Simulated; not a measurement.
# CsNiI3: a trial structure relaxed

Aim: relax CsNiI3 from this start, structure reported for this formula (P6_3/mmc, No. 194), and see where it ends.

Program: an electronic-structure code. Level of theory: DFT PBE, scalar-relativistic, plane waves, PAW. These are calculated values, not measurements.

1 further run of the same task is left out (it didn't finish).

## 1. Starting point

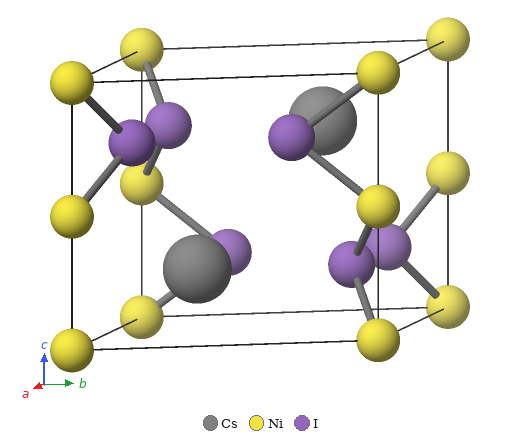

Start, viewed slightly off an axis; caesium grey, nickel yellow, iodine purple. Atoms on the faces are drawn again on the opposite ones.

As a file:

```cif
data_structure
_symmetry_space_group_name_H-M 'P 1'
_symmetry_Int_Tables_number 1
_cell_length_a 7.9469
_cell_length_b 7.9469
_cell_length_c 6.6575
_cell_angle_alpha 90.000
_cell_angle_beta 90.000
_cell_angle_gamma 120.000
_cell_volume 364.11
loop_
_atom_site_label
_atom_site_type_symbol
_atom_site_fract_x
_atom_site_fract_y
_atom_site_fract_z
_atom_site_occupancy
Cs1 Cs 0.33333 0.66667 0.75000 1
Cs2 Cs 0.66667 0.33333 0.25000 1
Ni1 Ni 0.00000 0.00000 0.00000 1
Ni2 Ni 0.00000 0.00000 0.50000 1
I1 I 0.15948 0.31895 0.25000 1
I2 I 0.84052 0.15948 0.75000 1
I3 I 0.68105 0.84052 0.25000 1
I4 I 0.84052 0.68105 0.75000 1
I5 I 0.15948 0.84052 0.25000 1
I6 I 0.31895 0.15948 0.75000 1
```

## 2. Probe: one point at the start

Contents of input.yaml:

```yaml
crystal:
  lattice:
    - [7.9469011772, 0.0, 0.0]
    - [-3.9734505886, 6.8822183008, 0.0]
    - [0.0, 0.0, 6.6575]
  atoms:
    - { symbol: Cs, position: [0.3333333333, 0.6666666667, 0.75] }
    - { symbol: Cs, position: [0.6666666667, 0.3333333333, 0.25] }
    - { symbol: Ni, position: [0.0, 0.0, 0.0], spin: 2.0 }
    - { symbol: Ni, position: [0.0, 0.0, 0.5], spin: 2.0 }
    - { symbol: I, position: [0.159475, 0.31895, 0.25] }
    - { symbol: I, position: [0.840525, 0.159475, 0.75] }
    - { symbol: I, position: [0.68105, 0.840525, 0.25] }
    - { symbol: I, position: [0.840525, 0.68105, 0.75] }
    - { symbol: I, position: [0.159475, 0.840525, 0.25] }
    - { symbol: I, position: [0.31895, 0.159475, 0.75] }
basis:
  ecutwfc: 420
kpoints:
  mp_grid: { grid: [3, 3, 4] }
hamiltonian:
  xc: pbe
scf:
  occupations: { method: gaussian, width: 0.1 }
  lower_state_search: "off"
output:
  forces: true
  stress: true
  eigenvalues: true
  populations: true
magnetization:
  spin_polarized: true
```

Run with:

```console
$ dft run input.yaml --threads 1 --pin off --max-ram 2560MiB --backend cpu --events-out ev --progress --plain --runs-dir out
```

The program printed, shortened:

```text
Warning: RAYON_NUM_THREADS=1 ignored (pool sized by the plan → 1); use --threads N
[...]
Pseudopotentials: kind: paw
Pseudopotential: Cs, paw, valence charge 9, recommended cutoff 420 eV (normal), Cs.paw
Pseudopotential: Ni, paw, valence charge 18, recommended cutoff 420 eV (normal), Ni.paw
Pseudopotential: I, paw, valence charge 17, recommended cutoff 420 eV (normal), I.paw
Functional definition: PBE
[...]
Crystal: 10 atoms, lattice volume = 364.114 Å³
Basis set: ecut = 420 eV, 7109 PW (Γ), exchange–correlation on 108×108×90 points (8 copies of the dense FFT grid, shifted against one another)
Bands: 96, of which v1, the nominal top of the filled ones, is band 78 counted from 1 (77 counted from 0)
[...]
  atom   7  I      0.06970976     0.04024695     0.00000000
  atom   8  I      0.00000000     0.08049390     0.00000000
[...]
--- Stress (GPa, compression-positive) ---
        1.097405      -0.000000       0.000000
        0.000000       1.097405       0.000000
        0.000000       0.000000       1.193550
  P = ⅓ Tr σ = 1.1295 GPa (11.295 kbar)
--- Band table (eV; the first three rows and the last of 18) ---
[...]
--- Löwdin populations: 10 sites ---
  site symbol       q [e]    m [muB]
     0     Cs      8.3021     0.0066
     1     Cs      8.3021     0.0066
     2     Ni     17.3076     1.2264
     3     Ni     17.3076     1.2264
     4      I     17.3654     0.2562
     5      I     17.3654     0.2562
     6      I     17.3654     0.2562
     7      I     17.3654     0.2562
     8      I     17.3654     0.2562
     9      I     17.3654     0.2562
  spilling = 0.003771 (of n_electrons = 156.000000)
```

Wall time 66 s (1 thread of Arm Neoverse V2, shared host); peak memory 1 GiB.

Per atom:

| atom | moment in the atom's sphere (μB) | Löwdin electrons |
| --- | --- | --- |
| Cs1 | 0.01 | 8.30 |
| Cs2 | 0.01 | 8.30 |
| Ni3 | 1.28 | 17.31 |
| Ni4 | 1.28 | 17.31 |
| I5 | 0.14 | 17.37 |
| I6 | 0.14 | 17.37 |
| I7 | 0.14 | 17.37 |
| I8 | 0.14 | 17.37 |
| I9 | 0.14 | 17.37 |
| I10 | 0.14 | 17.37 |

The Löwdin counts miss 0.59 of the 156 electrons, which the atomic orbitals do not span, so they are no charges.

From the probe: pressure 1.1 GPa, largest force 0.08 eV/Å, gap on this mesh 0.36 eV. By this gap the next run takes a mesh of 6×6×6 and a smearing of 0.02 eV.

## 3. Full relaxation

Contents of input.yaml:

```yaml
crystal:
  lattice:
    - [7.9469011772, 0.0, 0.0]
    - [-3.9734505886, 6.8822183008, 0.0]
    - [0.0, 0.0, 6.6575]
  atoms:
    - { symbol: Cs, position: [0.3333333333, 0.6666666667, 0.75] }
    - { symbol: Cs, position: [0.6666666667, 0.3333333333, 0.25] }
    - { symbol: Ni, position: [0.0, 0.0, 0.0], spin: 1.41 }
    - { symbol: Ni, position: [0.0, 0.0, 0.5], spin: 1.41 }
    - { symbol: I, position: [0.159475, 0.31895, 0.25], spin: 0.16 }
    - { symbol: I, position: [0.840525, 0.159475, 0.75], spin: 0.16 }
    - { symbol: I, position: [0.68105, 0.840525, 0.25], spin: 0.16 }
    - { symbol: I, position: [0.840525, 0.68105, 0.75], spin: 0.16 }
    - { symbol: I, position: [0.159475, 0.840525, 0.25], spin: 0.16 }
    - { symbol: I, position: [0.31895, 0.159475, 0.75], spin: 0.16 }
basis:
  ecutwfc: 420
kpoints:
  mp_grid: { grid: [6, 6, 6] }
hamiltonian:
  xc: pbe
scf:
  occupations: { method: gaussian, width: 0.02 }
output:
  forces: true
  stress: true
  eigenvalues: true
  populations: true
magnetization:
  spin_polarized: true
relax:
  adjacent_minimum: "off"
  f_tol: 0.01
  max_steps: 80
  cell: { stress_tol: 0.05 }
```

Run with:

```console
$ dft run input.yaml --threads 1 --pin off --max-ram 2560MiB --backend cpu --events-out ev --progress --plain --runs-dir out
```

The program printed:

```text
Warning: RAYON_NUM_THREADS=1 ignored (pool sized by the plan → 1); use --threads N
Engine: dft, aarch64-unknown-linux-gnu
Pseudopotentials: kind: paw
Pseudopotential: Cs, paw, valence charge 9, recommended cutoff 420 eV (normal), Cs.paw
Pseudopotential: Ni, paw, valence charge 18, recommended cutoff 420 eV (normal), Ni.paw
Pseudopotential: I, paw, valence charge 17, recommended cutoff 420 eV (normal), I.paw
Functional definition: PBE
  parameter kappa = 0.804
  parameter beta = 0.06672455060314922
  exchange = pbe_x(kappa = kappa, mu = beta*pi^2/3)
  correlation = pbe_c(beta = beta)
Crystal: 10 atoms, lattice volume = 364.114 Å³
Basis set: ecut = 420 eV, 7109 PW (Γ), exchange–correlation on 108×108×90 points (8 copies of the dense FFT grid, shifted against one another)
Bands: 96, of which v1, the nominal top of the filled ones, is band 78 counted from 1 (77 counted from 0)
Symmetry: 24 space group operations
Space group: P63/mmc (ITA 194), of the structure as read, at distance tolerance 7.1e-5 Å
Magnetic group: BNS 194.263 (UNI 1493), of the structure as read, at distance tolerance 7.1e-5 Å
k-points: 28 of 216
Non-local potential: Cs, projectors of the file, l = 0: 3, l = 1: 2, l = 2: 2, l = 3: 2
Non-local potential: Ni, projectors of the file, l = 0: 3, l = 1: 2, l = 2: 3, l = 3: 1
Non-local potential: I, projectors of the file, l = 0: 2, l = 1: 2, l = 2: 2, l = 3: 2
PAW form: soft (Blöchl's): semilocal exchange-correlation on the pseudo side does not see the compensation charge
PAW one-centre angular grid: Cs, 194 points (default); XC on 64 Gauss nodes
PAW one-centre angular grid: Ni, 590 points (default); XC on 64 Gauss nodes
PAW one-centre angular grid: I, 590 points (default); XC on 64 Gauss nodes
Initial density: superposition of atomic densities (chi_scale 0.1, normalization cell, long waves kept (reshape's long-wave potential 0.01 eV rms))
Starting moments: Σ|m| = 3.78 μB on 8 of 10 sites
Initial wavefunctions: pseudopotential atomic-orbital guess
Functional: x = pbe(κ = 0.804, μ = 0.2195149727645171), c = pbe(β = 0.06672455060314922)
SCF iter   1: F=—  HF=-68105.575783 eV  |F-HF|=—  |Δ(HF+E_count)|=         —  Δρ=5.70e-2 (↑3.71e-2 ↓5.70e-2)  dr2=2.77e1  dr2_m=5.24e-1  M=3.557 μB ∫|m|=3.567 μB  β_m=0.30  ethr=3.10e-3  ⟨swp⟩=7.5  Hψ=22172  notcnv=0  defer=107
Mixer restart at iter 1: flushing history
preconditioner: auto → Kerker (q_TF=auto, 2.369 Å⁻¹)  [metal: Δε(μ)=0.004 eV  Ē_g=9.059 eV  σ=0.020 eV  W_gap=0.12  n_scr=70 (ndim 8)  ℏωp=17.0 eV  f_vac=0.042  D(μ)=10.37/eV (n_scr^D=70)]
spin=Collinear: Kerker preconditioning applied to the charge; magnetization (m = ρ↑ − ρ↓) channel mixes plain (no charge-response kernel on spin).
SCF iter   2: F=—  HF=-68106.193174 eV  |F-HF|=—  |Δ(HF+E_count)|=   6.17e-1  Δρ=1.96e-2 (↑1.25e-2 ↓1.96e-2)  dr2=5.35e0  dr2_m=2.30e-1  M=3.896 μB ∫|m|=3.935 μB  β_m=0.35  ethr=3.10e-3  ⟨swp⟩=4.0  Hψ=11431  notcnv=0  defer=672
SCF iter   3: F=—  HF=-68105.829910 eV  |F-HF|=—  |Δ(HF+E_count)|=   3.63e-1  Δρ=1.31e-2 (↑9.10e-3 ↓1.31e-2)  dr2=3.21e0  dr2_m=7.88e-2  M=3.963 μB ∫|m|=4.025 μB  β_m=0.52  ethr=3.10e-3  ⟨swp⟩=2.2  Hψ=6557  notcnv=0  defer=691
SCF iter   4: F=—  HF=-68105.133605 eV  |F-HF|=—  |Δ(HF+E_count)|=   6.96e-1  Δρ=6.94e-3 (↑4.94e-3 ↓6.94e-3)  dr2=6.79e-1  dr2_m=5.04e-3  M=4.000 μB ∫|m|=4.157 μB  β_m=0.76  ethr=2.06e-3  ⟨swp⟩=3.3  Hψ=8169  notcnv=0  defer=680
SCF iter   5: F=—  HF=-68105.185086 eV  |F-HF|=—  |Δ(HF+E_count)|=   5.15e-2  Δρ=3.41e-3 (↑2.19e-3 ↓3.41e-3)  dr2=1.62e-1  dr2_m=1.89e-2  M=4.000 μB ∫|m|=4.163 μB  β_m=0.83  ethr=4.35e-4  ⟨swp⟩=3.2  Hψ=7622  notcnv=0  defer=709
SCF iter   6: F=—  HF=-68105.155105 eV  |F-HF|=—  |Δ(HF+E_count)|=         —  Δρ=1.94e-3 (↑8.05e-4 ↓1.94e-3)  dr2=6.24e-2  dr2_m=1.58e-3  M=4.000 μB ∫|m|=4.174 μB  β_m=0.83  ethr=1.04e-4  ⟨swp⟩=2.9  Hψ=7791  notcnv=0  defer=709
Mixer restart at iter 6: flushing history
SCF iter   7: F=—  HF=-68105.165976 eV  |F-HF|=—  |Δ(HF+E_count)|=   1.09e-2  Δρ=4.58e-3 (↑2.60e-3 ↓4.58e-3)  dr2=1.13e-1  dr2_m=4.01e-3  M=4.000 μB ∫|m|=4.167 μB  β_m=0.34  ethr=4.00e-5  ⟨swp⟩=3.2  Hψ=10783  notcnv=0  defer=709
SCF iter   8: F=—  HF=-68105.149761 eV  |F-HF|=—  |Δ(HF+E_count)|=   1.62e-2  Δρ=2.04e-3 (↑1.15e-3 ↓2.04e-3)  dr2=2.95e-2  dr2_m=8.78e-4  M=4.000 μB ∫|m|=4.169 μB  β_m=0.49  ethr=4.00e-5  ⟨swp⟩=2.5  Hψ=7353  notcnv=0  defer=711
SCF iter   9: F=—  HF=-68105.147806 eV  |F-HF|=—  |Δ(HF+E_count)|=   1.95e-3  Δρ=7.08e-4 (↑3.59e-4 ↓7.08e-4)  dr2=7.14e-3  dr2_m=1.77e-4  M=4.000 μB ∫|m|=4.169 μB  β_m=0.80  ethr=1.89e-5  ⟨swp⟩=2.0  Hψ=6842  notcnv=0  defer=711
SCF iter  10: F=—  HF=-68105.146357 eV  |F-HF|=—  |Δ(HF+E_count)|=   1.45e-3  Δρ=5.65e-4 (↑1.84e-4 ↓5.65e-4)  dr2=1.88e-3  dr2_m=1.40e-4  M=4.000 μB ∫|m|=4.171 μB  β_m=0.90  ethr=4.58e-6  ⟨swp⟩=2.1  Hψ=9946  notcnv=0  defer=711
SCF iter  11: F=—  HF=-68105.146316 eV  |F-HF|=—  |Δ(HF+E_count)|=   4.14e-5  Δρ=2.56e-4 (↑9.81e-5 ↓2.56e-4)  dr2=4.16e-4  dr2_m=2.31e-5  M=4.000 μB ∫|m|=4.172 μB  β_m=0.95  ethr=1.20e-6  ⟨swp⟩=1.9  Hψ=6242  notcnv=0  defer=711
SCF iter  12: F=—  HF=-68105.146275 eV  |F-HF|=—  |Δ(HF+E_count)|=   4.03e-5  Δρ=3.11e-5 (↑1.19e-5 ↓3.11e-5)  dr2=6.79e-6  dr2_m=4.37e-7  M=4.000 μB ∫|m|=4.172 μB  β_m=0.89  ethr=2.67e-7  ⟨swp⟩=2.0  Hψ=6557  notcnv=0  defer=711
SCF iter  13: F=—  HF=-68105.146281 eV  |F-HF|=—  |Δ(HF+E_count)|=   5.94e-6  Δρ=5.75e-6 (↑4.11e-6 ↓5.75e-6)  dr2=4.66e-7  dr2_m=8.08e-9  M=4.000 μB ∫|m|=4.172 μB  β_m=0.95  ethr=4.35e-9  ⟨swp⟩=2.4  Hψ=9713  notcnv=0  defer=711
SCF iter  14: F=—  HF=-68105.146282 eV  |F-HF|=—  |Δ(HF+E_count)|=   5.58e-7  Δρ=1.50e-6 (↑1.49e-6 ↓1.50e-6)  dr2=8.00e-8  dr2_m=9.18e-11  M=4.000 μB ∫|m|=4.171 μB  β_m=0.97  ethr=2.99e-10  ⟨swp⟩=2.0  Hψ=7497  notcnv=0  defer=711
SCF iter  15: F=-68105.146282 eV  HF=-68105.146282 eV  |F-HF|=5.38e-9  |Δ(HF+E_count)|=   1.10e-7  Δρ=5.46e-7 (↑5.46e-7 ↓5.16e-7)  dr2=8.09e-9  dr2_m=5.05e-11  M=4.000 μB ∫|m|=4.171 μB  ethr=5.13e-11  ⟨swp⟩=14.0  Hψ=31984  notcnv=0
SCF 1 converged in 15 iterations: F = -68105.146282 eV  dr2 = 8.09e-9
relax step   1: F+E_penalty+E_count = -68105.14628210 eV  Δ(F+E_penalty+E_count) = +0.000e0 eV  max|allowed force component| = 7.914e-2 eV/Å  Δτ_max = 0.0000 Å  P = +1.122 GPa  Ω = 364.114 Å³  (15 SCF iters, dr2 threshold 1.00e-7 eV, accepted)
[... 18 lines left out ...]
relax step   2: F+E_penalty+E_count = -68105.24650982 eV  Δ(F+E_penalty+E_count) = -1.002e-1 eV  max|allowed force component| = 2.315e-2 eV/Å  Δτ_max = 0.0535 Å  P = +0.585 GPa  Ω = 382.033 Å³  energy of the carried Pulay correction = -1.923e-3 eV  (9 SCF iters, dr2 threshold 1.00e-6 eV, accepted)
[... 19 lines left out ...]
relax step   3: F+E_penalty+E_count = -68105.27260716 eV  Δ(F+E_penalty+E_count) = -2.610e-2 eV  max|allowed force component| = 2.295e-2 eV/Å  Δτ_max = 0.0234 Å  P = +0.037 GPa  Ω = 396.612 Å³  energy of the carried Pulay correction = -3.421e-3 eV  (11 SCF iters, dr2 threshold 8.73e-7 eV, accepted)
[... 14 lines left out ...]
relax step   4: F+E_penalty+E_count = -68105.27361574 eV  Δ(F+E_penalty+E_count) = -1.009e-3 eV  max|allowed force component| = 5.667e-3 eV/Å  Δτ_max = 0.0114 Å  P = +0.017 GPa  Ω = 399.740 Å³  energy of the carried Pulay correction = -3.735e-3 eV  (8 SCF iters, dr2 threshold 3.29e-8 eV, accepted)
[... 16 lines left out ...]
relax step   5: F+E_penalty+E_count = -68105.27656711 eV  Δ(F+E_penalty+E_count) = -2.951e-3 eV  max|allowed force component| = 5.588e-3 eV/Å  Δτ_max = 0.0000 Å  P = +0.012 GPa  Ω = 399.740 Å³  stress off target by 2.41e-2 GPa  SCF on the basis re-selected at this cell (its energy is not comparable with the rows above)  (10 SCF iters)
basis re-selected at this cell: Δ(F+E_penalty+E_count) = -2.951e-3 eV, ΔP = -0.005 GPa vs the last step (what re-selecting the basis moved, of the pressure what is left beyond the Pulay correction that the steps carried, after the strain that the cell walked since its last selection, with what the two solves' SCF thresholds leave and, on support functions, any second-order correction that the steps lacked; it is no measure of the basis error at this ecutwfc). The dense FFT grid was sized anew with the basis: this SCF ran on 60×60×48 points, the steps before it on 54×54×45, so part of this shift can come from that change (see relax.cell in the input reference). This SCF's stress stands 2.41e-2 GPa from its target on what of the cell is left free (relax.cell.stress_tol is 5.00e-2 GPa) and its largest allowed force component is 5.59e-3 eV/Å (relax.f_tol is 1.00e-2 eV/Å): within both
SCF converged after 10 iterations
Magnetization: 4.0000 μB (80.0000 up, 76.0000 down)
Absolute magnetization: 4.1830 μB (∫|ρ↑−ρ↓|, with the PAW one-centre terms)
Spin contamination: 0.0082 ħ² per cell (⟨S²⟩ above its minimum at these occupations)
Per-site moments (μB) at R_I (Å): [(0.007482264739952619, 1.6962809839673532), (0.007482264739952569, 1.6962809839673532), (1.2943364873094536, 1.1421508369750883), (1.2943364873094552, 1.1421508369750886), (0.14072833982914298, 1.1421508369750892), (0.14072833982914298, 1.1421508369750888), (0.1407283398291434, 1.1421508369750892), (0.14072833982914265, 1.1421508369750883), (0.14072833982914332, 1.1421508369750892), (0.140728339829143, 1.1421508369750888)]
Free energy (F): -68105.276567 eV
Harris-Foulkes:  -68105.276567 eV  (|F-HF|=4.37e-11)
Internal energy: -68105.276567 eV  (E = F + TS)
E sigma→0 (E₀):  -68105.276567 eV
Fermi energy:    5.711980 eV
--- Per-component energies (eV) ---
  E_band       = -3419.350262
  E_kinetic    = 1974.560060
  E_local      = -29045.932325  (includes V_loc(G=0)·N_el)
  E_nonlocal   = 805.480557
  E_hartree    = 13848.759709
  E_xc         = -1280.796537
  E_vxc        = -1235.251980  (∫ρ·V_xc dr)
  E_paw        = -42304.613743  (= ΣΔE_a)
  E_vpaw       = -3615.727304  (= ΣTr[D̂ρ^β])
  E_aug_tail   = 0.000984  (compensation charges beyond the density's cutoff)
  E_ewald      = -12102.735272
  E_smearing   = -0.000000  (= −TS)
  E_closure    = 0.000000  (closes the sum)
  Σ components = -68105.276567   (vs F -68105.276567, Δ=0.00e0)
--- Forces (eV/Å), atoms counted from 1 ---
  atom   1  Cs     0.00000000    -0.00000000     0.00000000
  atom   2  Cs     0.00000000     0.00000000    -0.00000000
  atom   3  Ni    -0.00000000     0.00000000     0.00000000
  atom   4  Ni    -0.00000000     0.00000000     0.00000000
  atom   5  I      0.00000000     0.00558837    -0.00000000
  atom   6  I     -0.00483967     0.00279418    -0.00000000
  atom   7  I     -0.00483967    -0.00279418     0.00000000
  atom   8  I      0.00000000    -0.00558837     0.00000000
  atom   9  I      0.00483967    -0.00279418     0.00000000
  atom  10  I      0.00483967     0.00279418    -0.00000000
  max |Σ_I F_I| component: 1.30e-18 eV/Å
--- Stress (GPa, compression-positive) ---
        0.024115      -0.000000       0.000000
       -0.000000       0.024115       0.000000
        0.000000       0.000000      -0.010975
  P = ⅓ Tr σ = 0.0124 GPa (0.124 kbar)
--- Band table (eV; the first three rows and the last of 56) ---
  k-point 0 ↑: bands = ["-98.4212", "-98.4212", "-58.8261", "-58.8241", "-58.8059", "-58.8059", "-58.8058", "-58.8058", "-38.9873", "-38.9867", "-38.9865", "-38.9857", "-38.9857", "-38.9857", "-38.9857", "-38.9857", "-38.9855", "-38.9855", "-38.9854", "-38.9854", "-38.9063", "-38.9063", "-38.9063", "-38.9063", "-38.9046", "-38.9045", "-38.8931", "-38.8930", "-38.8930", "-38.8925", "-38.8925", "-38.8920", "-38.8714", "-38.8713", "-38.8710", "-38.8710", "-38.8710", "-38.8710", "-15.8484", "-15.8452", "-7.3131", "-6.6672", "-6.5934", "-6.5934", "-6.3533", "-6.3533", "-2.7314", "-2.7019", "-2.7019", "-2.6814", "-2.6510", "-2.6510", "0.6391", "1.0407", "1.7085", "1.9548", "1.9548", "2.2015", "2.2015", "2.5777", "2.5777", "2.7249", "2.7249", "2.8824", "2.8824", "3.4495", "3.5739", "3.5739", "3.9451", "4.0944", "4.1739", "4.1739", "4.4513", "4.5040", "4.5040", "4.8743", "4.8743", "4.8848", "5.4603", "5.4603", "8.2142", "8.4278", "9.5066", "9.5249", "9.8209", "9.8209", "9.8805", "10.2758", "10.2758", "10.6375", "10.6375", "11.4546", "11.4546", "12.1492", "12.4175", "12.4574"]
[... 3 lines left out ...]
--- Relaxed structure (4 steps of the walk, 4 accepted, 1 SCFs on fresh bases) ---
  F+E_penalty+E_count = -68105.27656711 eV   max|allowed force component| = 5.588e-3 eV/Å   (the final SCF, on the basis selected at the relaxed cell)
  cell:  # Å, volume = 399.7400 Å³
    - [8.215266566237837, 0.0, 0.0]
    - [-4.107633283118918, 7.114629545222922, 0.0]
    - [0.0, 0.0, 6.8391746051934]
  atoms:
    - { symbol: Cs, position: [0.3333333333333333, 0.6666666666666667, 0.7500000000000001] }
    - { symbol: Cs, position: [0.6666666666666667, 0.3333333333333333, 0.25000000000000006] }
    - { symbol: Ni, position: [-4.471618618712802e-19, -2.3945583097590034e-19, 1.1089345029642367e-35] }
    - { symbol: Ni, position: [-4.471618618712803e-19, -2.3945583097590034e-19, 0.5000000000000001] }
    - { symbol: I, position: [0.1530560959379274, 0.3061121918758548, 0.25000000000000006] }
    - { symbol: I, position: [0.8469439040620726, 0.1530560959379274, 0.7500000000000001] }
    - { symbol: I, position: [0.6938878081241452, 0.8469439040620725, 0.25000000000000006] }
    - { symbol: I, position: [0.8469439040620728, 0.6938878081241454, 0.7500000000000001] }
    - { symbol: I, position: [0.15305609593792735, 0.8469439040620725, 0.25000000000000006] }
    - { symbol: I, position: [0.3061121918758548, 0.1530560959379274, 0.7500000000000001] }
--- Löwdin populations: 10 sites ---
  site symbol       q [e]    m [muB]
     0     Cs      8.2906     0.0073
     1     Cs      8.2906     0.0073
     2     Ni     17.3023     1.2387
     3     Ni     17.3023     1.2387
     4      I     17.3767     0.2530
     5      I     17.3767     0.2530
     6      I     17.3767     0.2530
     7      I     17.3767     0.2530
     8      I     17.3767     0.2530
     9      I     17.3767     0.2530
  spilling = 0.003550 (of n_electrons = 156.000000)
```

Wall time 15 min (1 thread of Arm Neoverse V2, shared host); peak memory 1.8 GiB.

The steps of the relaxation:

| step | E - E(step 1) (eV/cell) | largest force component (eV/Å) | pressure (GPa) | volume (Å³) |
| --- | --- | --- | --- | --- |
| 1 | 0.0000 | 0.0791 | 1.12 | 364.11 |
| 2 | -0.1002 | 0.0231 | 0.58 | 382.03 |
| 3 | -0.1263 | 0.0230 | 0.04 | 396.61 |
| 4 | -0.1273 | 0.0057 | 0.02 | 399.74 |
| 5 | -0.1303 | 0.0056 | 0.01 | 399.74 |

Step 1 is the start. Step 5 repeats the geometry before it on a plane-wave basis chosen anew for that cell, so its energy need not be comparable with the rows above.

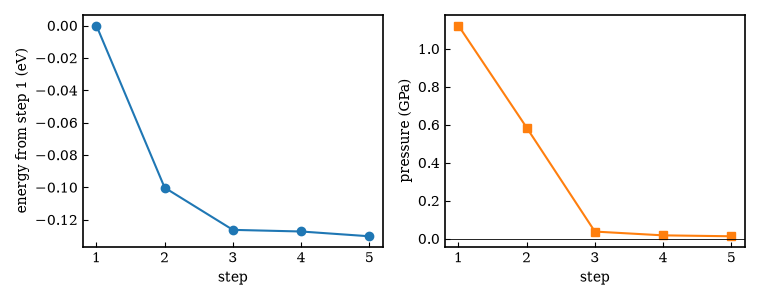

Energy and pressure along the relaxation.

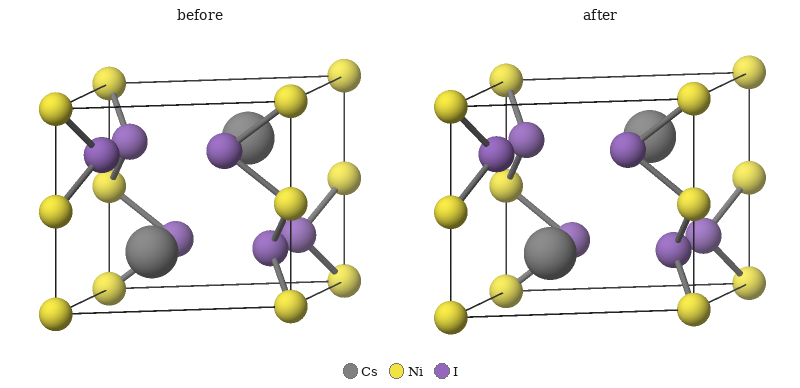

The structure before (left) and after (right) the relaxation, drawn at the same scale.

|  | before | after | change |
| --- | --- | --- | --- |
| a (Å) | 7.947 | 8.215 | +3.4 % |
| b (Å) | 7.947 | 8.215 | +3.4 % |
| c (Å) | 6.657 | 6.839 | +2.7 % |
| volume (Å³/atom) | 36.41 | 39.97 | +9.8 % |
| shortest distance (Å) | 2.755 | 2.769 | +0.5 % |
| space group (0.01 Å) | P6_3/mmc | P6_3/mmc | same |

Forces and stress were held to the start's 24 operations: a distortion of lower symmetry was not tested.

Per atom:

```
atom  moment in the atom's sphere (μB)  Löwdin electrons
 Cs1                              0.01              8.29
 Cs2                              0.01              8.29
 Ni3                              1.29             17.30
 Ni4                              1.29             17.30
  I5                              0.14             17.38
  I6                              0.14             17.38
  I7                              0.14             17.38
  I8                              0.14             17.38
  I9                              0.14             17.38
 I10                              0.14             17.38
```

The Löwdin counts miss 0.55 of the 156 electrons, which the atomic orbitals do not span, so they are no charges.

[end of part 1 of 3]
